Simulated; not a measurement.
# The substitutional impurity Ta_Ga in GaN (P6_3mc) at charge 0, part 2 of 2

One charge state (0) of a substitutional impurity in GaN (P6_3mc), run in a cell of 72 host atoms with 1 Ga taken out and 1 Ta put in.

Plane-wave PAW DFT, r2SCAN; relaxation and single points of a defect supercell.

So far: The structure; Geometry, r2SCAN.

### Step 2. Geometry, r2SCAN (continued)

Level of this step: plane-wave PAW DFT, r2SCAN; relaxation of all atoms of a defect supercell; PAW set soft_1.

Relaxation path:

| step | energy less that of the first step (eV) | largest force component (eV/Å) |
| --- | --- | --- |
| 1 | 0.0000 | 2.0700 |
| 2 | -1.7518 | 0.8298 |
| 3 | -2.2647 | 0.7908 |
| 4 | -2.2849 | 0.4314 |
| 5 | -2.2987 | 0.0461 |
| 6 | -2.2987 | 0.0447 |
| 7 | -2.2989 | 0.0400 |
| 8 | -2.2991 | 0.0068 |
| 9 | -2.2991 | 0.0068 |

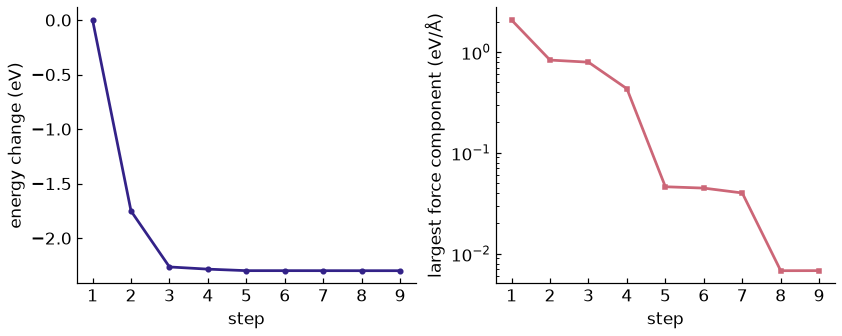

Energy and largest force along the relaxation.

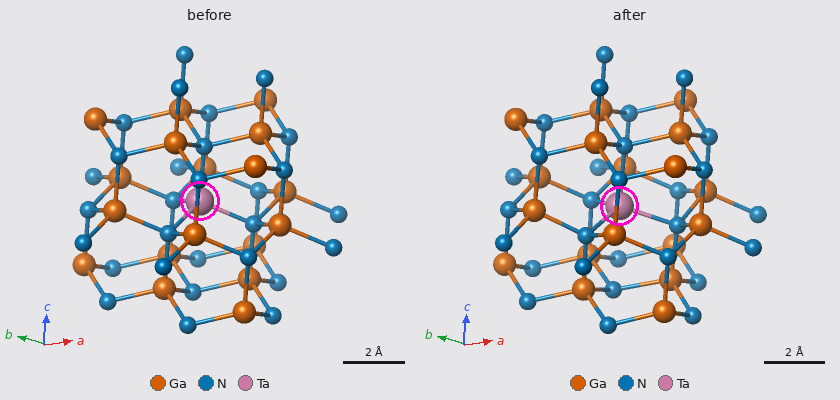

Before and after: the atoms that start within 5 Å of the centre. Ta34, which moves most, is ringed if it is among them.

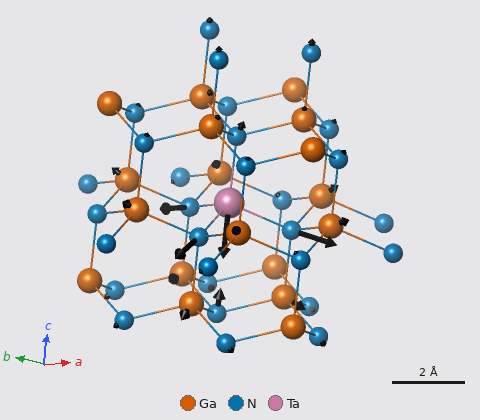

Displacements in the relaxation from the typed sites near the centre, exaggerated, the mean shift taken out; the longest in the cell stands for 0.17 Å.

The atoms that moved most (Å, from the sites as typed, ahead of the random displacement, the mean shift of all atoms taken out):

| atom | dx | dy | dz | length |
| --- | --- | --- | --- | --- |
| Ta34 | 0.003 | 0.003 | -0.166 | 0.166 |
| N43 | -0.005 | 0.145 | -0.047 | 0.153 |
| N11 | -0.127 | -0.064 | -0.042 | 0.148 |
| N35 | 0.124 | -0.072 | -0.035 | 0.147 |
| N36 | 0.003 | -0.001 | 0.068 | 0.068 |
| Ga41 | 0.002 | 0.048 | -0.032 | 0.058 |
| Ga33 | 0.044 | -0.026 | -0.025 | 0.056 |
| Ga9 | -0.039 | -0.024 | -0.027 | 0.053 |

The largest force component ends at 0.0068 eV/Å, within the tolerance of 0.02 eV/Å. The energy fell by 2.30 eV, counted from the randomly displaced start.

Neighbours of Ta34 at the end:

| atom | distance (Å) |
| --- | --- |
| N35 | 2.044 |
| N43 | 2.047 |
| N11 | 2.050 |
| N40 | 2.152 |
| N36 | 2.997 |
| Ga33 | 3.094 |
| Ga9 | 3.096 |
| Ga41 | 3.096 |

### Step 3. Levels and charges at this geometry

Defect states can disperse in a cell of this size, so the energy is taken again at a 2×2×2 shifted mesh, on the relaxed structure. This run also reports how far each state near the gap is spread, and the spin density at the nuclei.

The sampling is now a 2×2×2 shifted mesh.

Input file q0_M2.point/input.yaml:

```yaml
crystal:
  checkpoint: "../q0_M2.relax.run"
  host: checkpoint
basis:
  ecutwfc: 500
  xc_grid: 2
hamiltonian:
  xc: r2scan
  pseudopotentials: { kind: paw, paw: { folder: soft_1 } }
kpoints:
  mp_grid: { grid: [2, 2, 2], shift: [0.5, 0.5, 0.5] }
magnetization:
  spin_polarized: true
  initial_magnetization: 2
  spin_locking: { lock_magnetization: hard }
scf:
  occupations: { method: fermi_dirac, width: 0.01 }
  max_iter: 100
output:
  forces: true
  eigenvalues: true
  charged_corrections:
    epsilon: [5.83, 5.83, 6.02]
    static_epsilon: [10.1, 10.1, 11.19]
    defect_position: [0.444444, 0.555556, 0.499553]
  eigenstates: { localisation: true }
  populations: true
  efg: {}
  band_densities: [{ bands: [v1, v1] }, { bands: [c1, c1] }]
  write_density: true
  write_potential: true
  volumetric_format: npy
  elf: true
checkpoint:
  read: "../q0_M2.relax.run"
  write: "../q0_M2.point.run"
  compress: false
  write_wavefunctions: false
  write_every: 100000
```

The run is started by

```bash
> dft run input.yaml --threads 4 --pin off --max-ram 15073MiB --backend cpu --events-out ev --progress --plain --runs-dir out
```

Numbers of over 12 decimals in the logs are rounded to 6 here.

The program printed:

```text
[...]
crystal.checkpoint: the structure is that of <dir>, a `relax` run, at its step 9: its result, under r2scan at a charge of 0 e; 72 atoms read, 0 with a starting moment; crystal.structure_sha256 for this input is
Ta: output.efg is read without spin–orbit coupling, which moves field gradients at and beside such atoms by some per cent and up to a factor of two; PAW files take it under magnetization.noncollinear and magnetization.spin_orbit
[...]
Crystal: 72 atoms, lattice volume = 818.845 Å³
Basis set: ecut = 500 eV, 20899 PW (Γ), exchange–correlation on 144×144×160 points (8 copies of the dense FFT grid, shifted against one another)
Bands: 397, of which v1, the nominal top of the filled ones, is band 324 counted from 1 (323 counted from 0)
Symmetry: 1 space group operations
[...]
k-points: 4 of 8 (time reversal used)
[...]
Stability of the state it starts from, as read at its close in the collinear treatment: not read, because the mixer in use, unlike msr1, does not test its closes by its own steps (another_mixer); its run was given moments
Starting moments: Σ|m| = 2 μB on 72 of 72 sites; this step starts from the density that it was given
[...]
SCF iter   1: F=—  HF=-156502.329514 eV  |F-HF|=—  |Δ(HF+E_count)|=         —  Δρ=3.70e-3 (↑3.70e-3 ↓1.23e-3)  dr2=3.15e-1  dr2_τ=5.90e-3  dr2_m=2.23e-2  M=2.000 μB ∫|m|=2.144 μB  β_m=1.20  ethr=4.87e-5  ⟨swp⟩=3.0  Hψ=15657  notcnv=0
[...]
spin=Collinear: Kerker preconditioning applied to the charge; magnetization (m = ρ↑ − ρ↓) channel mixes plain (no charge-response kernel on spin).
SCF iter   2: F=—  HF=-156502.347026 eV  |F-HF|=—  |Δ(HF+E_count)|=   1.75e-2  Δρ=3.09e-3 (↑3.09e-3 ↓1.72e-3)  dr2=4.99e-1  dr2_τ=1.46e-3  dr2_m=4.59e-3  M=2.000 μB ∫|m|=2.140 μB  β_m=1.20  ethr=4.86e-5  ⟨swp⟩=2.5  Hψ=6468  notcnv=0  κ⁻¹=1.0e0(r=1)
[...]
SCF iter  14: F=-156502.319722 eV  HF=-156502.319722 eV  |F-HF|=1.35e-8  |Δ(HF+E_count)|=   2.44e-8  Δρ=9.91e-7 (↑9.91e-7 ↓7.47e-7)  dr2=2.27e-8  dr2_τ=4.22e-10  dr2_m=1.24e-9  M=2.000 μB ∫|m|=2.136 μB  ethr=1.54e-11  ⟨swp⟩=9.1  Hψ=20069  notcnv=0
SCF 1 converged in 14 iterations: F = -156502.319722 eV  dr2 = 2.27e-8
[...]
this state was not tested for a lower state beside it, because the mixer in use, unlike msr1, does not test its closes by its own steps (another_mixer; see scf.mixing.algorithm and scf.lower_state_search)
SCF converged after 14 iterations
Magnetization: 2.0000 μB (325.0000 up, 323.0000 down)
Absolute magnetization: 2.1283 μB (∫|ρ↑−ρ↓|, with the PAW one-centre terms)
[...]
Per-site moments (μB) at R_I (Å): [(0.000424337, 0.801132), (0.0046632, 0.794164), (0.00187426, 0.803521), [... 69 left out ...]
Free energy (F): -156502.319722 eV
[...]
Internal energy: -156502.316151 eV  (E = F + TS)
E sigma→0 (E₀):  -156502.317937 eV
Entropy (-TS):   -0.003572 eV (-0.050 meV/atom)
Fermi energy:    12.853704 (↑ 12.854083, ↓ 11.201946) eV
[...]
--- Forces (eV/Å), atoms counted from 1 ---
  atom   1  Ga    -0.01098800    -0.00429302     0.00110765
  atom   2  Ga     0.01693698    -0.02654883     0.01655603
  [... 8 atoms left out ...]
  atom  11  N      0.13929431     0.05697830     0.05401678
  [... 1 atom left out ...]
  atom  13  Ga    -0.05539582    -0.04878032     0.04018560
  [... 20 atoms left out ...]
  atom  34  Ta     0.01347421    -0.03567803     0.04262096
  atom  35  N     -0.10573300     0.07622630     0.02802892
  atom  36  N     -0.00750928     0.00703780     0.04734843
  atom  37  Ga     0.04969104    -0.02854776     0.04179061
  [... 2 atoms left out ...]
  atom  40  N     -0.02757285     0.02642237    -0.19853052
  [... 2 atoms left out ...]
  atom  43  N      0.01118028    -0.13997029     0.05378136
  [... 1 atom left out ...]
  atom  45  Ga     0.01183924     0.07058502     0.04316886
  [... 12 atoms left out ...]
  atom  58  Ga     0.05897617     0.03035382     0.00337986
  [... 14 atoms left out ...]
  max |Σ_I F_I| component: 1.23e-2 eV/Å
--- PAW observables at the nuclei: V_zz in 10²¹ V/m², potentials from the cell's mean, atoms counted from 1 ---
  [... 20 lines on atoms farther from the defect left out ...]
  atom  11  N  V_zz =    -3.021897   η = 0.1890   by run symmetry: allowed
            electrostatic potential = -518.381841 V   contact ρ = 1412.342358 e/Å³   contact ρ_s (e/Å³): all electrons +0.029946, valence +0.034394
  [... 2 lines on atoms farther from the defect left out ...]
  atom  13  Ga V_zz =    -1.292884   η = 0.5656   by run symmetry: allowed
[...]
atom  34  Ta V_zz =    +7.680853   η = 0.1545   by run symmetry: allowed
[...]
atom  35  N  V_zz =    -3.077729   η = 0.1268   by run symmetry: allowed
[...]
atom  36  N  V_zz =    +0.597100   η = 0.0640   by run symmetry: allowed
[...]
atom  37  Ga V_zz =    -1.156205   η = 0.6557   by run symmetry: allowed
[...]
atom  40  N  V_zz =    -1.686064   η = 0.0978   by run symmetry: allowed
[...]
atom  43  N  V_zz =    -3.069952   η = 0.1884   by run symmetry: allowed
[...]
atom  45  Ga V_zz =    -1.287870   η = 0.5810   by run symmetry: allowed
[...]
atom  58  Ga V_zz =    -1.452632   η = 0.2716   by run symmetry: allowed
[...]
--- Band table (eV; the first three rows and the last of 8) ---
[...]
[... further k-points left out ...]
--- Löwdin populations: 72 sites ---
  site symbol       q [e]    m [muB]
     0     Ga     12.1495     0.0022
     1     Ga     12.1723     0.0181
  [... 8 atoms left out ...]
    10      N      5.7801     0.0016
  [... 1 atom left out ...]
    12     Ga     12.1672     0.0158
  [... 20 atoms left out ...]
    33     Ta     11.9815     1.5937
    34      N      5.7788    -0.0006
    35      N      5.8184     0.0012
    36     Ga     12.1661     0.0149
  [... 2 atoms left out ...]
    39      N      5.7882     0.0017
  [... 2 atoms left out ...]
    42      N      5.7796     0.0009
  [... 1 atom left out ...]
    44     Ga     12.1673     0.0152
  [... 12 atoms left out ...]
    57     Ga     12.1737     0.0199
  [... 14 atoms left out ...]
  spilling = 0.001792 (of n_electrons = 648.000000)
--- Band densities, each state counted as filled ---
  window                                       electrons  max residual (eV)  cut levels
  bands: [v1, v1]                    1.000000 + 1.000000             2.3e-4           0
  bands: [c1, c1]                    1.000000 + 1.000000             2.6e-4           0
```

Wall time 9.5 min (4 threads of Arm Neoverse V1, shared host); peak memory 8.1 GiB; 37 min of CPU time.

In the SCF lines HF is the Harris–Foulkes energy and dr2 the Hartree energy of the density residual, in eV; the loop may stop once dr2 is under the threshold and the program's other checks hold. Hψ counts applications of the Hamiltonian.

Under r2SCAN at a 2×2×2 shifted mesh the largest force component on this structure is 0.20 eV/Å, so it isn't at rest in these settings.

From eigenstates.tsv, first k-point; energies on the run's zero. The participation number counts the atoms that a state is spread over, of 72; bands count from 0.

| spin | band | energy (eV) | occupation | participation | largest share on | share |
| --- | --- | --- | --- | --- | --- | --- |
| down | 317 | 8.976 | 1.00 | 43.8 | N15 | 0.05 |
| down | 318 | 9.021 | 1.00 | 45.0 | N51 | 0.04 |
| down | 319 | 9.069 | 1.00 | 43.0 | N31 | 0.05 |
| down | 320 | 9.080 | 1.00 | 43.9 | N60 | 0.04 |
| down | 321 | 9.284 | 1.00 | 46.3 | N51 | 0.03 |
| down | 322 | 9.321 | 1.00 | 45.5 | N55 | 0.03 |
| down | 323 | 13.516 | 0.00 | 69.0 | N36 | 0.02 |
| down | 324 | 14.089 | 0.00 | 16.7 | Ta34 | 0.21 |
| down | 325 | 14.216 | 0.00 | 34.5 | Ta34 | 0.12 |
| down | 326 | 14.295 | 0.00 | 18.4 | Ta34 | 0.20 |
| down | 327 | 14.392 | 0.00 | 32.1 | Ta34 | 0.14 |
| up | 319 | 9.055 | 1.00 | 43.0 | N31 | 0.05 |
| up | 320 | 9.066 | 1.00 | 43.3 | N60 | 0.05 |
| up | 321 | 9.270 | 1.00 | 46.0 | N51 | 0.03 |
| up | 322 | 9.309 | 1.00 | 45.0 | N55 | 0.03 |
| up | 323 | 12.721 | 1.00 | 3.0 | Ta34 | 0.57 |
| up | 324 | 12.834 | 0.89 | 3.0 | Ta34 | 0.57 |
| up | 325 | 13.482 | 0.00 | 67.3 | Ta34 | 0.03 |
| up | 326 | 13.906 | 0.00 | 10.2 | Ta34 | 0.28 |
| up | 327 | 14.127 | 0.00 | 29.6 | Ta34 | 0.14 |
| up | 328 | 14.259 | 0.00 | 17.7 | Ta34 | 0.21 |
| up | 329 | 14.389 | 0.00 | 46.6 | Ta34 | 0.08 |

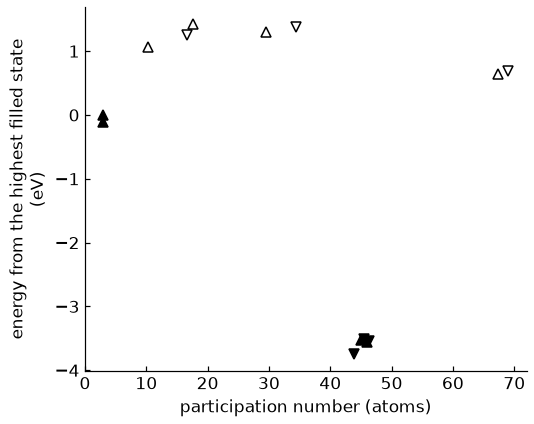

States next to the filling edge at the first k-point: energy against spread. Filled marks are occupied, open marks empty; triangles up and down are the spins.

Valence electrons by atom (Löwdin), nearest atoms first, with the excess over far atoms of the same element, which can also hold differences between inequivalent host sites (the log counts sites from 0):

| atom | distance from the centre (Å) | electrons | excess |
| --- | --- | --- | --- |
| Ta34 | 0.16 | 11.982 | - |
| N40 | 1.99 | 5.788 | -0.032 |
| N35 | 2.09 | 5.779 | -0.042 |
| N43 | 2.09 | 5.780 | -0.041 |
| N11 | 2.10 | 5.780 | -0.040 |
| N36 | 3.16 | 5.818 | -0.002 |
| Ga45 | 3.18 | 12.167 | 0.018 |
| Ga13 | 3.19 | 12.167 | 0.018 |

The largest moments in the atoms' spheres: Ta34 0.64, N40 0.01, N11 0.01, N43 0.01, N35 0.01, Ga41 0.01 μB.

Contact couplings A = (2/3) μ0 ge μB gN μN ρs / (2S h), for each element's most abundant magnetic isotope:

| atom | isotope | distance from the centre (Å) | contact spin density (e/Å³) | A (MHz) |
| --- | --- | --- | --- | --- |
| Ta34 | 181Ta | 0.16 | -4.79 | -192.3 |
| Ga41 | 69Ga | 3.23 | 1.15 | 91.4 |
| Ga9 | 69Ga | 3.22 | 1.10 | 87.5 |
| Ga58 | 69Ga | 3.22 | 1.06 | 84.8 |
| Ga10 | 69Ga | 3.22 | 1.06 | 84.7 |
| Ga33 | 69Ga | 3.22 | 1.06 | 84.5 |
| Ga26 | 69Ga | 3.22 | 1.03 | 82.0 |
| Ga42 | 69Ga | 3.22 | 1.03 | 81.8 |
| Ga66 | 69Ga | 3.22 | 0.981 | 78.2 |
| Ga2 | 69Ga | 3.22 | 0.981 | 78.2 |

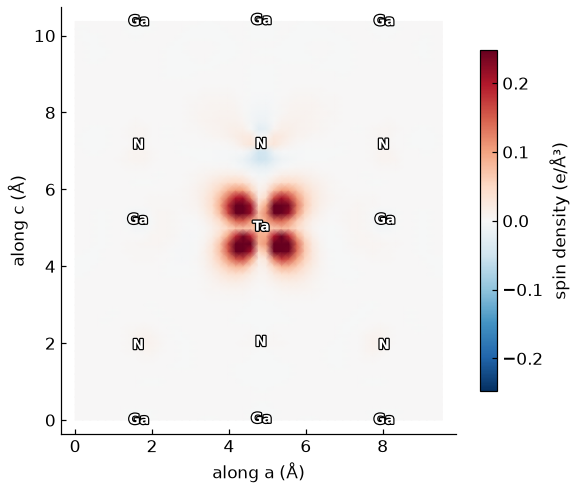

Spin density in the ac plane at fractional y = 0.556, through the centre, with atoms of Ga and N and Ta within 0.45 Å of it.

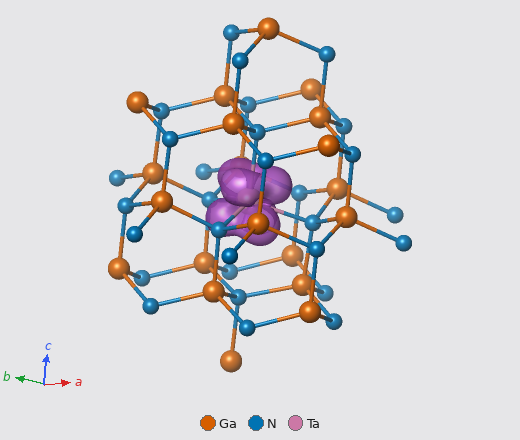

Surface of spin density = 0.074 e/Å³, which holds about 50 % of the integral of its size. Atoms within 5.5 Å of the centre are drawn.

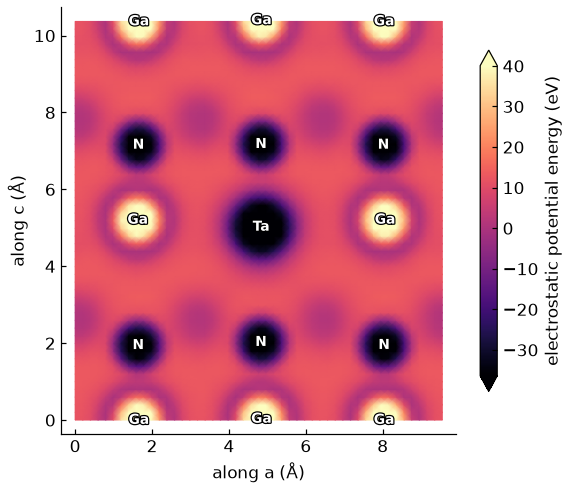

Electrostatic potential energy in the ac plane at fractional y = 0.556, through the centre, with atoms of Ga and N and Ta within 0.45 Å of it. With pseudopotentials it is smooth inside the atoms' cores, unlike the true potential.

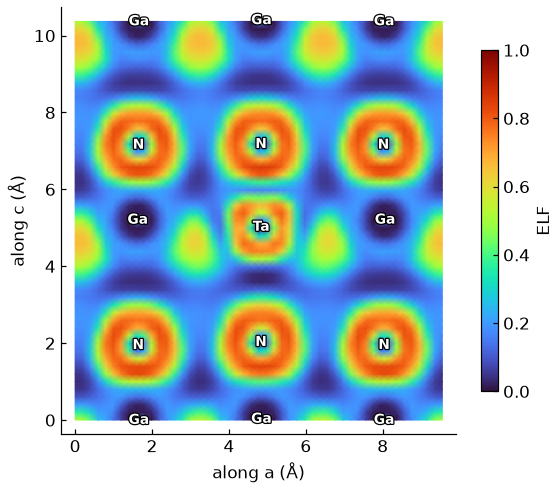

ELF in the ac plane at fractional y = 0.556, through the centre, with atoms of Ga and N and Ta within 0.45 Å of it. It is the smooth field of the valence electrons, not physical close to the nuclei.

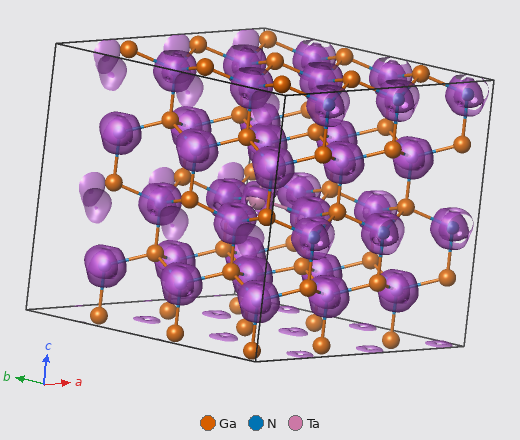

Surface of ELF = 0.77.

From the caveats of place-levels on the r2SCAN run of this state at a 2×2×2 shifted mesh, each cut to its opening words:

- charge 0 (2 μB): a band-filling correction moves a carrier to the host's band edge, which changes its energy by -0.645 eV
- charge 0 (2 μB): flagged: stability check not made

### Step 4. Summary of results

```
charge                                                                 : 0
total moment                                                           : 2.00 μB, locked in the input
energy gained in the first finished relaxation of this state as set up : 2.30 eV, from the randomly displaced start
largest displacement from the ideal sites                              : 0.17 Å
neighbours of Ta34                                                     : N 2.04, N 2.05, N 2.05, N 2.15, N 3.00, Ga 3.09, Ga 3.10, Ga 3.10 Å
move of Ta34 off its site                                              : 0.17 Å
states at the filling edge                                             : filled in part
```

In words: At charge 0 the cell relaxes by 2.30 eV from its start (a figure that depends in part on that start) in its first finished relaxation; after the last one (r2SCAN) atoms stand up to 0.17 Å from the ideal sites. place-levels (r2SCAN) holds charge 0 at 2 μB (lowest) and 0 μB (0.32 eV over the lowest), and puts (+1/0) at 2.42 eV (with band filling) (no change of the lowest state) and (0/−1) at 2.35 eV (with band filling) (no change of the lowest state) above the valence top, with a gap of 2.35 eV. The energy fell by 2.299 eV from the randomly displaced start; against the sites as typed, Ta34 ends farthest off, by 0.17 Å, once the mean shift is taken out. Under r2SCAN at a 2×2×2 shifted mesh, some levels at the filling edge are filled in part, under a smearing of 0.01 eV. Under r2SCAN at a 2×2×2 shifted mesh, the place-levels run that reads this state adds a band-filling term of -0.64 eV, which it does where it finds carriers beyond a band edge of the host. Keep in mind: r2SCAN makes the gap too small and tends to spread out bound carriers; spin–orbit coupling, which can matter with heavy atoms, is left out; force components of up to 0.20 eV/Å remain in a run at the final settings.

[Logs are printed without paths, hosts, clocks, repeated set-up lines and the standing remarks that a program may print on its own settings, such as how far it seeks lower states.]

[Hosts, paths, dates, database ids (printed as entryN), source tags and the programs' standing remarks are cut or masked in the printed files.]

[A defect's name tells the site on which it was built; relaxed atoms can leave that site.]

[For some hosts the program warned that the k-mesh of the response run may be too coarse for force constants and the static dielectric constant; such warnings are not shown here.]
